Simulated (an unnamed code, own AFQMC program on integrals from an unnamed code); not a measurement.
# GeH₂O (singlet): quantum Monte Carlo beside coupled cluster at scale of all distances = 1.777, cc-pVDZ

Aim: compute GeH₂O (singlet) with auxiliary-field quantum Monte Carlo on the same integrals as coupled cluster, and set the energies side by side.

Method: cc-pVDZ, frozen cores; program: unnamed code, Gaussian basis, and an in-house AFQMC program on its integrals; all values are calculated.

Plan: PBE (unrestricted); r2SCAN (unrestricted); PBE0 (unrestricted); B3LYP (unrestricted); wB97M-V (unrestricted); B2PLYP (unrestricted); Phaseless AFQMC, single-determinant trial on RHF; UHF; CCSD(T) on UHF; Phaseless AFQMC, CISD trial on UHF; Phaseless AFQMC, single-determinant trial on UHF.

12 further runs of the same task are left out: 2 for a known fault of the program, 10 that didn't finish.

## Step 1: The geometry

The geometry derives from a PBE0/def2-TZVP stationary point (not a proven minimum). All distances are scaled together. No spin-orbit coupling is included. The filled d shell of Ge may be among the frozen orbitals whatever the setting's name suggests; the logs give the count.

4 atoms, charge 0, spin multiplicity 1.

Atoms are counted from 1 here; the program's logs count them from 0.

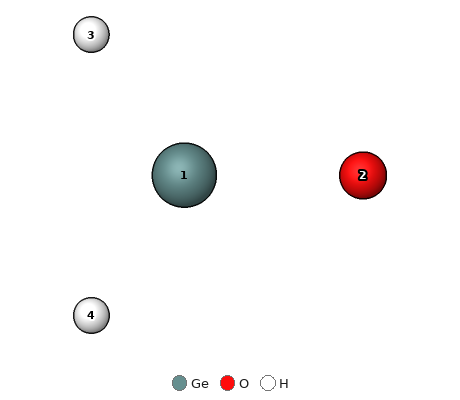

The geometry (germanium teal, oxygen red, hydrogen white); atoms are numbered from 1 in the order of the file.

## Step 2: PBE (unrestricted)

in.yaml reads:

```yaml
crystal:
  periodic: [false, false, false]
  atoms:
    - {symbol: Ge, position_ang: [0.000000, 0.000000, 0.478356]}
    - {symbol: O, position_ang: [0.000000, 0.000000, -2.422205]}
    - {symbol: H, position_ang: [0.000000, 2.286297, 1.987234]}
    - {symbol: H, position_ang: [0.000000, -2.286297, 1.987234]}
basis:
  gaussian: {orbitals: cc-pVDZ}
magnetization: {spin_polarized: true, initial_magnetization: 0}
hamiltonian: {xc: {name: PBE}}
output: {orbitals: {seedname: orbitals}}
```

Command:

```sh
dft run in.yaml --threads 1 --pin off --events-out ev --progress --plain --max-ram 1382MiB
```

The log of the run:

```text
Functional definition: PBE
  name "PBE"
  cite "Perdew, Burke & Ernzerhof, Phys. Rev. Lett. 77, 3865 (1996) doi:10.1103/PhysRevLett.77.3865"
  parent pbe
  parameter kappa = 0.804
  parameter beta = 0.06672455060314922
  exchange = pbe_x(kappa = kappa, mu = beta*pi^2/3)
  correlation = pbe_c(beta = beta)
626 factors; their error is unknown
mean field evaluation 1: about -58545.6247 eV, gradient 6.4e1 eV
mean field evaluation 2: about -58149.5605 eV, gradient 8.5e1 eV
mean field evaluation 4: about -58518.5011 eV, gradient 9.2e1 eV
mean field evaluation 8: about -58574.8598 eV, gradient 9.9e-1 eV
mean field evaluation 16: about -58574.8978 eV, gradient 1.5e0 eV
mean field evaluation 32: about -58576.3092 eV, gradient 4.1e-5 eV
mean field evaluation 64: about -58576.2363 eV, gradient 2.2e0 eV
mean field evaluation 96: about -58571.4507 eV, gradient 1.8e1 eV
mean field evaluation 128: about -58576.0090 eV, gradient 5.9e-1 eV
mean field evaluation 160: about -58574.7369 eV, gradient 6.0e0 eV
mean field evaluation 192: about -58575.7310 eV, gradient 9.3e-1 eV
mean field evaluation 224: about -58575.8079 eV, gradient 6.3e0 eV
mean field -58576.30919145 eV, -2152.6396583374 hartree, gradient 8.8e-7 eV, S^2 1.477564; 13 other end points of the search recorded, 0 dependent functions left out
reference -58576.30922536 eV, -2152.6396595837 hartree; 21, 21 occupied and 30, 30 virtual orbitals, 626 factors
Total energy: -58576.30922536 eV, -2152.6396595837 hartree
```

It took 14 s on 1 thread of Intel Xeon Platinum 8488C (Sapphire Rapids), shared host.

From the report: ⟨S²⟩ of the determinant 1.478 (pure singlet: 0.00). The determinant is far from a pure spin state, so its energy mixes those of several spin states (harmless only where they are near-degenerate, as at dissociation).

## Step 3: r2SCAN (unrestricted)

in.yaml: that of step 2 with these lines changed.

```diff
@@ -10,3 +10,2 @@
 magnetization: {spin_polarized: true, initial_magnetization: 0}
-hamiltonian: {xc: {name: PBE}}
-output: {orbitals: {seedname: orbitals}}
+hamiltonian: {xc: {name: r2SCAN}}
```

Launched as before.

The log of the run (excerpt; [...] marks lines left out):

```text
Functional definition: r2SCAN
  name "r2SCAN"
  cite "Furness, Kaplan, Ning, Perdew & Sun, J. Phys. Chem. Lett. 11, 8208 (2020) doi:10.1021/acs.jpclett.0c02405"
  cite "Furness, Kaplan, Ning, Perdew & Sun, J. Phys. Chem. Lett. 11, 9248 (2020) doi:10.1021/acs.jpclett.0c03077"
  parent r2scan
[...]
626 factors; their error is unknown
[...]
mean field -58585.52282011 eV, -2152.9782529454 hartree, gradient 2.3e-6 eV, S^2 1.824370; 21 other end points of the search recorded, 0 dependent functions left out
reference -58585.52283066 eV, -2152.9782533332 hartree; 21, 21 occupied and 30, 30 virtual orbitals, 626 factors
Total energy: -58585.52283066 eV, -2152.9782533332 hartree
```

Run time: 50 s. Hardware: 1 thread of Intel Xeon Platinum 8488C (Sapphire Rapids), shared host.

From the report: ⟨S²⟩ of the determinant 1.824 (pure singlet: 0.00). The determinant is far from a pure spin state, so its energy mixes those of several spin states (harmless only where they are near-degenerate, as at dissociation).

## Step 4: PBE0 (unrestricted)

in.yaml: that of step 3 with these lines changed.

```diff
@@ -10,2 +10,3 @@
 magnetization: {spin_polarized: true, initial_magnetization: 0}
-hamiltonian: {xc: {name: r2SCAN}}
+hamiltonian: {xc: {name: PBE0}}
+output: {orbitals: {seedname: orbitals}}
```

Same command.

The log of the run (excerpt; [...] marks lines left out):

```text
Functional definition: PBE0
  name "PBE0"
  cite "Adamo & Barone, J. Chem. Phys. 110, 6158 (1999) doi:10.1063/1.478522"
  cite "Perdew, Burke & Ernzerhof, Phys. Rev. Lett. 77, 3865 (1996) doi:10.1103/PhysRevLett.77.3865"
  parent pbe
[...]
548 factors; integrals over basis functions are off by at most 8.4e-4 eV
[...]
mean field -58577.11273813 eV, -2152.6691881331 hartree, gradient 3.5e-6 eV, S^2 1.987923; 21 other end points of the search recorded, 0 dependent functions left out
reference -58577.11276455 eV, -2152.6691891040 hartree; 21, 21 occupied and 30, 30 virtual orbitals, 548 factors
Total energy: -58577.11276455 eV, -2152.6691891040 hartree
```

It took 28 s on 1 thread of Intel Xeon Platinum 8488C (Sapphire Rapids), shared host.

From the report: ⟨S²⟩ of the determinant 1.988 (pure singlet: 0.00). The determinant is far from a pure spin state, so its energy mixes those of several spin states (harmless only where they are near-degenerate, as at dissociation).

## Step 5: B3LYP (unrestricted)

in.yaml: that of step 4 with these lines changed.

```diff
@@ -10,3 +10,2 @@
 magnetization: {spin_polarized: true, initial_magnetization: 0}
-hamiltonian: {xc: {name: PBE0}}
-output: {orbitals: {seedname: orbitals}}
+hamiltonian: {xc: {name: B3LYP}}
```

Launched as before.

The log of the run (excerpt; [...] marks lines left out):

```text
Functional definition: B3LYP
  name "B3LYP"
  cite "Stephens, Devlin, Chabalowski & Frisch, J. Phys. Chem. 98, 11623 (1994) doi:10.1021/j100096a001"
  cite "Becke, Phys. Rev. A 38, 3098 (1988) doi:10.1103/PhysRevA.38.3098"
  cite "Lee, Yang & Parr, Phys. Rev. B 37, 785 (1988) doi:10.1103/PhysRevB.37.785"
  cite "Vosko, Wilk & Nusair, Can. J. Phys. 58, 1200 (1980) doi:10.1139/p80-159"
[...]
548 factors; integrals over basis functions are off by at most 8.4e-4 eV
[...]
mean field -58588.19498843 eV, -2153.0764533198 hartree, gradient 1.9e-6 eV, S^2 1.762801; 14 other end points of the search recorded, 0 dependent functions left out
reference -58588.19522266 eV, -2153.0764619277 hartree; 21, 21 occupied and 30, 30 virtual orbitals, 548 factors
Total energy: -58588.19522266 eV, -2153.0764619277 hartree
```

Run time: 28 s. Hardware: 1 thread of Intel Xeon Platinum 8488C (Sapphire Rapids), shared host.

From the report: ⟨S²⟩ of the determinant 1.763 (pure singlet: 0.00). The determinant is far from a pure spin state, so its energy mixes those of several spin states (harmless only where they are near-degenerate, as at dissociation).

## Step 6: wB97M-V (unrestricted)

in.yaml: that of step 5 with these lines changed.

```diff
@@ -10,2 +10,3 @@
 magnetization: {spin_polarized: true, initial_magnetization: 0}
-hamiltonian: {xc: {name: B3LYP}}
+hamiltonian: {xc: {name: wB97M-V}}
+output: {orbitals: {seedname: orbitals}}
```

The command is unchanged.

The log of the run (excerpt; [...] marks lines left out):

```text
Functional definition: wB97M-V
  name "wB97M-V"
  cite "Mardirossian & Head-Gordon, J. Chem. Phys. 144, 214110 (2016) doi:10.1063/1.4952647"
  cite "Becke, J. Chem. Phys. 107, 8554 (1997) doi:10.1063/1.475007"
  cite "Vydrov & Van Voorhis, J. Chem. Phys. 133, 244103 (2010) doi:10.1063/1.3521275"
  # Of w^i u^j: cxij and so on, Table III.
[...]
  gx(w, u) = 1 - cx + cx01*u + cx10*w
  gss(w, u) = css00 + css04*u^4 + css10*w + css20*w^2 + css43*w^4*u^3
  gos(w, u) = cos00 + cos10*w + (cos20 + cos21*u)*w^2 + (cos60 + cos61*u)*w^6
[...]
      + integral(e_c_pw_mod_opposite_spin*gos(b97_w_opposite, b97_u_opposite)) + vv10(b, c)
548 factors; integrals over basis functions are off by at most 8.4e-4 eV
147 factors; integrals over basis functions are off by at most 4.1e-5 eV
[...]
mean field -58582.12783238 eV, -2152.8534894475 hartree, gradient 4.4e-6 eV, S^2 2.418475; 14 other end points of the search recorded, 0 dependent functions left out
reference -58582.12786526 eV, -2152.8534906557 hartree; 21, 21 occupied and 30, 30 virtual orbitals, 548 factors
Total energy: -58582.12786526 eV, -2152.8534906557 hartree
```

Run time: 82 s. Hardware: 1 thread of Intel Xeon Platinum 8488C (Sapphire Rapids), shared host; peak memory 0.27 GiB.

From the report: ⟨S²⟩ of the determinant 2.418 (pure singlet: 0.00). The determinant is far from a pure spin state, so its energy mixes those of several spin states (harmless only where they are near-degenerate, as at dissociation).

## Step 7: B2PLYP (unrestricted)

in.yaml: that of step 6 with these lines changed.

```diff
@@ -10,3 +10,3 @@
 magnetization: {spin_polarized: true, initial_magnetization: 0}
-hamiltonian: {xc: {name: wB97M-V}}
-output: {orbitals: {seedname: orbitals}}
+hamiltonian: {xc: {name: B2PLYP}}
+correlation: {electrons: outside_noble_gas}
```

Launched as before.

The log of the run (excerpt; [...] marks lines left out):

```text
Functional definition: B2PLYP
  name "B2PLYP"
  cite "Grimme, J. Chem. Phys. 124, 034108 (2006) doi:10.1063/1.2148954"
  cite "Becke, Phys. Rev. A 38, 3098 (1988) doi:10.1103/PhysRevA.38.3098"
  cite "Lee, Yang & Parr, Phys. Rev. B 37, 785 (1988) doi:10.1103/PhysRevB.37.785"
[...]
548 factors; integrals over basis functions are off by at most 8.4e-4 eV
[...]
mean field -58571.74669903 eV, -2152.4719898336 hartree, gradient 1.6e-6 eV, S^2 2.543675; 16 other end points of the search recorded, 0 dependent functions left out
15 core orbitals not correlated: weight in the atoms' cores, before any rotation towards them, 1.000 or more for the frozen orbitals, at most 0.000 for the correlated occupied ones
reference -58571.74685200 eV, -2152.4719954551 hartree; 6, 6 occupied and 30, 30 virtual orbitals, 548 factors
second order -5.43589718 eV of doubles, -0.00000000 eV of singles
Total energy: -58573.21454424 eV, -2152.5259321500 hartree
```

Run time: 28 s. Hardware: 1 thread of Intel Xeon Platinum 8488C (Sapphire Rapids), shared host.

From the report: ⟨S²⟩ of the determinant 2.544 (pure singlet: 0.00). The determinant is far from a pure spin state, so its energy mixes those of several spin states (harmless only where they are near-degenerate, as at dissociation).

## Step 8: Phaseless AFQMC, single-determinant trial on RHF

It reads the integrals that the CCSD(T) run on this determinant wrote.

Command:

```sh
afqmc ham --method phaseless --trial hf --walkers 120 --populations 1 --least-time 40 --time-step 0.005 --steps-per-block 20 --equilibration-blocks 160 --max-blocks 600 --target-error 0.00252 --factor-cut 1e-05 --seed 3651 --taylor-order 6
```

The log of the run:

```text
orbitals 36  electrons 6 6  factors 221 of 548
reference energy -2150.89536795 Eh
CCSD correlation -0.32604894 Eh in 36 cycles, weight of the determinant in the CISD state 0.5617
energy of the start -2150.895368 Eh
 block  time / (1/Eh)  mean weight  energy / Eh
     1     0.100  1.0026  -2150.953634
     2     0.200  1.0024  -2150.996336
     3     0.300  1.0014  -2151.034436
     4     0.400  1.0023  -2151.069992
     5     0.500  1.0034  -2151.088338
     6     0.600  1.0004  -2151.083273
     7     0.700  1.0016  -2151.089082
     8     0.800  1.0008  -2151.104860
     9     0.900  0.9990  -2151.106097
    10     1.000  1.0003  -2151.114661
    20     2.000  1.0007  -2151.154229
    39     3.900  1.0008  -2151.207861
    58     5.800  0.9969  -2151.159559
    77     7.700  0.9987  -2151.209105
    96     9.600  1.0019  -2151.211959
   115    11.500  0.9995  -2151.255562
   134    13.400  0.9963  -2151.210118
   153    15.300  0.9987  -2151.208850
   172    17.200  1.0031  -2151.176679
   191    19.100  1.0007  -2151.204651
   210    21.000  1.0034  -2151.257789
   229    22.900  1.0010  -2151.277446
   248    24.800  1.0002  -2151.230161
   267    26.700  1.0003  -2151.184381
   286    28.600  0.9956  -2151.204802
   305    30.500  0.9982  -2151.236483
   324    32.400  1.0008  -2151.209608
   343    34.300  1.0001  -2151.228113
   362    36.200  1.0022  -2151.225029
   381    38.100  0.9994  -2151.256850
   400    40.000  0.9996  -2151.178284
   419    41.900  1.0017  -2151.221986
   438    43.800  0.9995  -2151.246746
   457    45.700  1.0026  -2151.317152
   476    47.600  1.0029  -2151.314326
   495    49.500  1.0025  -2151.235100
   514    51.400  1.0019  -2151.235029
   533    53.300  1.0030  -2151.296747
   552    55.200  0.9995  -2151.201939
   571    57.100  1.0022  -2151.215456
   590    59.000  0.9991  -2151.191840
   609    60.900  0.9993  -2151.310620
   628    62.800  1.0004  -2151.243270
   647    64.700  0.9983  -2151.143624
   666    66.600  0.9991  -2151.210970
   685    68.500  1.0024  -2151.156118
   704    70.400  1.0001  -2151.218890
   723    72.300  1.0013  -2151.224493
   742    74.200  1.0001  -2151.210558
blocks merged  error / Eh  count
     1  0.001664  600
     2  0.002139  300
     4  0.002791  150
     8  0.003435  75
    16  0.004111  37
    32  0.005097  18
    64  0.005138  9
energy -2151.226850 +/- 0.005097 Eh
```

Energy -58537.8647 ± 0.1387 eV. Caveats: constraint bias not in the error; error above the target; no end.

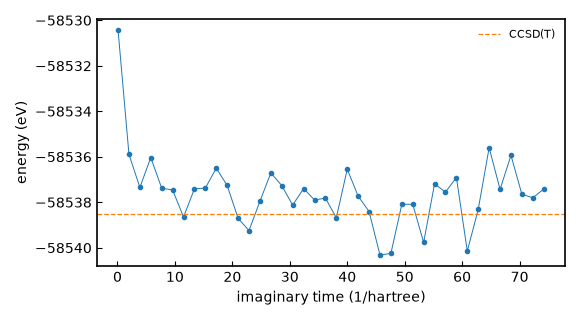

Block energies along the walk.

(Part 1 of 2 ends here.)
